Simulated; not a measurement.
**Single-point calculation, with input and output: HgSe**

The run: single-point calculation of HgSe (2 atoms in the cell). Method and program: DFT, PBE, plane waves, PAW, no spin polarisation.

The structure derives from an entry of the Crystallography Open Database. Figures and captions count atoms from 1; the log counts them from 0 in places.

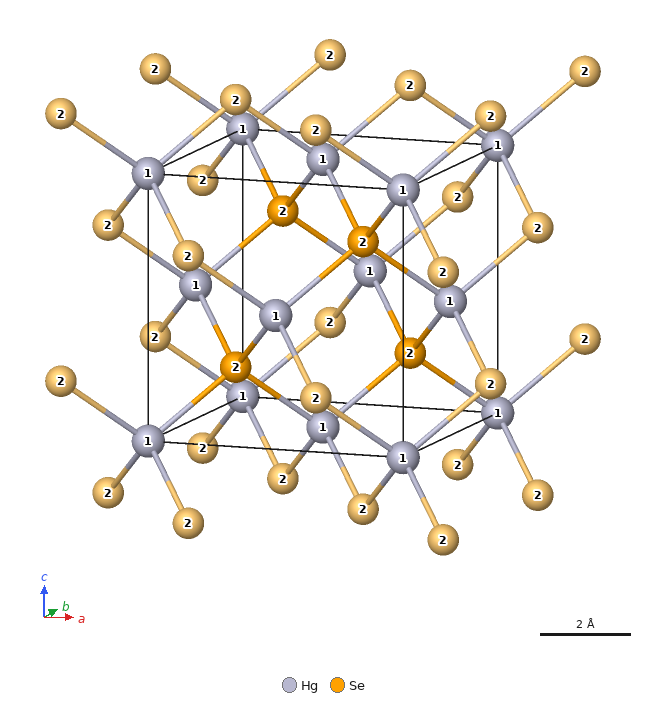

**Figure 1.** The structure (ball-and-stick view of the cell 4 times as large as that of the calculation, set on its symmetry axes, seen slightly off an axis; neighbours outside the cell are drawn fainter; atoms are numbered from 1 in the order of the input). An atom can appear more than once, as a periodic image. Near neighbours in the periodic cell (some may lie outside the picture): Hg has 4 Se at 2.63 Å; Se has 4 Hg at 2.63 Å.

The input:
```yaml
crystal:
  lattice:
    - [0.0, 3.0359996146, 3.0359996146]
    - [3.0359996146, 0.0, 3.0359996146]
    - [3.0359996146, 3.0359996146, 0.0]
  atoms:
    - { symbol: Hg, position: [0.0, 0.0, 0.0] }
    - { symbol: Se, position: [0.75, 0.75, 0.75] }
basis:
  ecutwfc: 420
  ecutrho_ratio: 4
kpoints:
  mp_grid: { grid: [6, 6, 6] }
hamiltonian:
  xc: pbe
scf:
  occupations: { method: cold, width: 0.05 }
  n_extra_bands: 1
output:
  forces: true
  stress: true
```

Launched with:
```bash
dft run input.yaml --threads 4 --pin off --max-ram 8192MiB --backend cpu --events-out ev --progress --plain --runs-dir out
```

The program's output:
```
scf.n_extra_bands = 1 over 18 filled bands (N_el = 36.0): the run solves 19 bands
Engine: dft, aarch64-unknown-linux-gnu
Pseudopotentials: kind: paw
Pseudopotential: Hg, paw, valence charge 20, recommended cutoff 420 eV (normal), Hg.paw
Pseudopotential: Se, paw, valence charge 16, recommended cutoff 420 eV (normal), Se.paw
Functional definition: PBE
  parameter kappa = 0.804
  parameter beta = 0.06672455060314922
  exchange = pbe_x(kappa = kappa, mu = beta*pi^2/3)
  correlation = pbe_c(beta = beta)
Crystal: 2 atoms, lattice volume = 55.967 Å³
Basis set: ecut = 420 eV, 1067 PW (Γ), exchange–correlation on 60×60×60 points (8 copies of the dense FFT grid, shifted against one another)
Bands: 19, of which v1, the nominal top of the filled ones, is band 18 counted from 1 (17 counted from 0)
Symmetry: 24 space group operations
Space group: F-43m (ITA 216), of the structure as read, at distance tolerance 3.8e-5 Å
k-points: 16 of 216 (time reversal used)
Non-local potential: Hg, projectors of the file, l = 0: 3, l = 1: 2, l = 2: 2, l = 3: 1
Non-local potential: Se, projectors of the file, l = 0: 2, l = 1: 2, l = 2: 3, l = 3: 1
PAW form: soft (Blöchl's): semilocal exchange-correlation on the pseudo side does not see the compensation charge
PAW one-centre angular grid: Hg, 590 points (default); XC on 64 Gauss nodes
PAW one-centre angular grid: Se, 590 points (default); XC on 64 Gauss nodes
Initial density: superposition of atomic densities (neutral atoms: chi_scale 0, normalization atom), corrected by the library's trained network
Initial wavefunctions: pseudopotential atomic-orbital guess
Functional: x = pbe(κ = 0.804, μ = 0.2195149727645171), c = pbe(β = 0.06672455060314922)
SCF iter   1: F=—  HF=-19282.875386 eV  |F-HF|=—  |Δ(HF+E_count)|=         —  Δρ=1.13e-3  dr2=1.23e-3  ethr=1.77e-3  ⟨swp⟩=5.9  Hψ=1230  notcnv=0
preconditioner: auto → none  [insulator: Δε(μ)=0.823 eV  Ē_g=8.465 eV  σ=0.050 eV  W_gap=0.66  n_scr=14 (ndim 8)  ℏωp=21.1 eV  f_vac=0.192  D(μ)=0.41/eV (n_scr^D=0)  ε∞_Penn≈7.2]
SCF iter   2: F=—  HF=-19282.876281 eV  |F-HF|=—  |Δ(HF+E_count)|=   8.95e-4  S|Δr|=    0.00e0  Δρ=4.60e-4  dr2=1.19e-4  ethr=3.42e-6  ⟨swp⟩=2.0  Hψ=583  notcnv=0
SCF iter   3: F=—  HF=-19282.876336 eV  |F-HF|=—  |Δ(HF+E_count)|=   5.46e-5  S|Δr|=    0.00e0  Δρ=2.27e-4  dr2=2.70e-5  ethr=3.30e-7  ⟨swp⟩=2.1  Hψ=524  notcnv=0
SCF iter   4: F=—  HF=-19282.876375 eV  |F-HF|=—  |Δ(HF+E_count)|=   3.93e-5  S|Δr|=    0.00e0  Δρ=8.44e-5  dr2=4.39e-6  ethr=7.50e-8  ⟨swp⟩=2.0  Hψ=439  notcnv=0
SCF iter   5: F=—  HF=-19282.876383 eV  |F-HF|=—  |Δ(HF+E_count)|=   7.51e-6  S|Δr|=    0.00e0  Δρ=1.67e-5  dr2=1.44e-7  ethr=1.22e-8  ⟨swp⟩=2.0  Hψ=449  notcnv=0
SCF iter   6: F=-19282.876383 eV  HF=-19282.876383 eV  |F-HF|=3.20e-8  |Δ(HF+E_count)|=   4.00e-7  S|Δr|=    0.00e0  Δρ=5.95e-6  dr2=1.35e-8  ethr=2.78e-10  ⟨swp⟩=5.2  Hψ=1296  notcnv=0
SCF 1 converged in 6 iterations: F = -19282.876383 eV  dr2 = 1.35e-8
  greatest PAW one-centre occupation: 1.000 electrons in one spin orbital (limit 2), on the Hg atom at site 0 (counted from 0), in its partial waves of l = 0
SCF converged after 6 iterations
Stability not checked: this state was not tested for a lower state beside it, because cold or Methfessel-Paxton smearing, or corrected tetrahedra, fill the levels in a way that the test cannot read (fill_not_monotonic; see scf.lower_state_search)
Free energy (F): -19282.876383 eV
Harris-Foulkes:  -19282.876383 eV  (|F-HF|=3.20e-8)
Internal energy: -19282.876213 eV  (E = F + TS)
E sigma→0 (E₀):  -19282.876327 eV
Entropy (-TS):   -0.000170 eV (-0.085 meV/atom)
Fermi energy:    8.971400 eV
Step filling:    the computed levels leave a gap of 0.0000 eV = 0.0 smearing widths at the electron count; against every level under it full and every level over it empty, smearing changes F+E_penalty+E_count by -0.170 meV and its σ→0 estimate by -0.113 meV
--- Per-component energies (eV) ---
  E_band       = -868.007619
  E_kinetic    = 722.548940
  E_local      = -5769.520083  (includes V_loc(G=0)·N_el)
  E_nonlocal   = -522.640445
  E_hartree    = 2641.916483
  E_xc         = -324.657298
  E_vxc        = -360.542191  (∫ρ·V_xc dr)
  E_paw        = -11855.636047  (= ΣΔE_a)
  E_vpaw       = -221.687998  (= ΣTr[D̂ρ^β])
  E_aug_tail   = 0.000345  (compensation charges beyond the density's cutoff)
  E_ewald      = -4174.888109
  E_smearing   = -0.000170  (= −TS)
  E_closure    = -0.000000  (closes the sum)
  Σ components = -19282.876383   (vs F -19282.876383, Δ=0.00e0)
--- Forces (eV/Å), atoms counted from 1 ---
  atom   1  Hg    -0.00000000     0.00000000    -0.00000000
  atom   2  Se     0.00000000    -0.00000000     0.00000000
  max |Σ_I F_I| component: 2.20e-17 eV/Å
--- Stress (GPa, compression-positive) ---
        4.954400       0.000000       0.000000
       -0.000000       4.954400       0.000000
       -0.000000       0.000000       4.954400
  P = ⅓ Tr σ = 4.9544 GPa (49.544 kbar)
--- Band table (eV; the first three rows and the last of 16) ---
  k-point 0: bands = ["-105.5358", "-54.0069", "-54.0069", "-54.0069", "-38.5624", "-38.5624", "-38.5624", "-38.5589", "-38.5589", "-4.5457", "1.7520", "1.7520", "1.7520", "2.5047", "2.5047", "8.0250", "8.9533", "8.9533", "8.9533"]
  k-point 1: bands = ["-105.5358", "-54.0071", "-54.0070", "-54.0070", "-38.5625", "-38.5624", "-38.5624", "-38.5589", "-38.5589", "-4.4298", "1.8039", "1.8039", "1.8099", "2.5021", "2.5021", "6.6507", "8.6841", "8.6841", "9.7825"]
  k-point 2: bands = ["-105.5358", "-54.0073", "-54.0070", "-54.0070", "-38.5626", "-38.5624", "-38.5624", "-38.5589", "-38.5589", "-4.1874", "1.8925", "1.8925", "2.1466", "2.5239", "2.5239", "4.7501", "8.1978", "8.1978", "10.0934"]
  k-point 15: bands = ["-105.5358", "-54.0074", "-54.0072", "-54.0071", "-38.5627", "-38.5625", "-38.5624", "-38.5589", "-38.5589", "-3.8981", "2.0137", "2.1778", "2.3312", "2.5412", "3.0707", "3.6863", "6.2930", "6.5418", "12.3554"]
```

Results in brief:

- outcome: converged
- space group (tolerance 0.01 Å): F-43m (216)
- electrons treated: 36
- free energy: −19282.8764 eV
- Fermi energy: 8.971 eV
- pressure: 4.95 GPa
- largest force (length of the vector): under 0.001 eV/Å
- hardware: 4 threads of Arm Neoverse V2, 24 GiB of memory available, shared host
- wall time: 0.69 s (CPU time 2.1 s)
- peak memory: 0.34 GiB

Remarks:

Settings chosen away from the usual ones: scf.occupations.method = "cold", scf.occupations.width = 0.05, scf.n_extra_bands = 1. Spin–orbit coupling is left out, which matters for Hg.
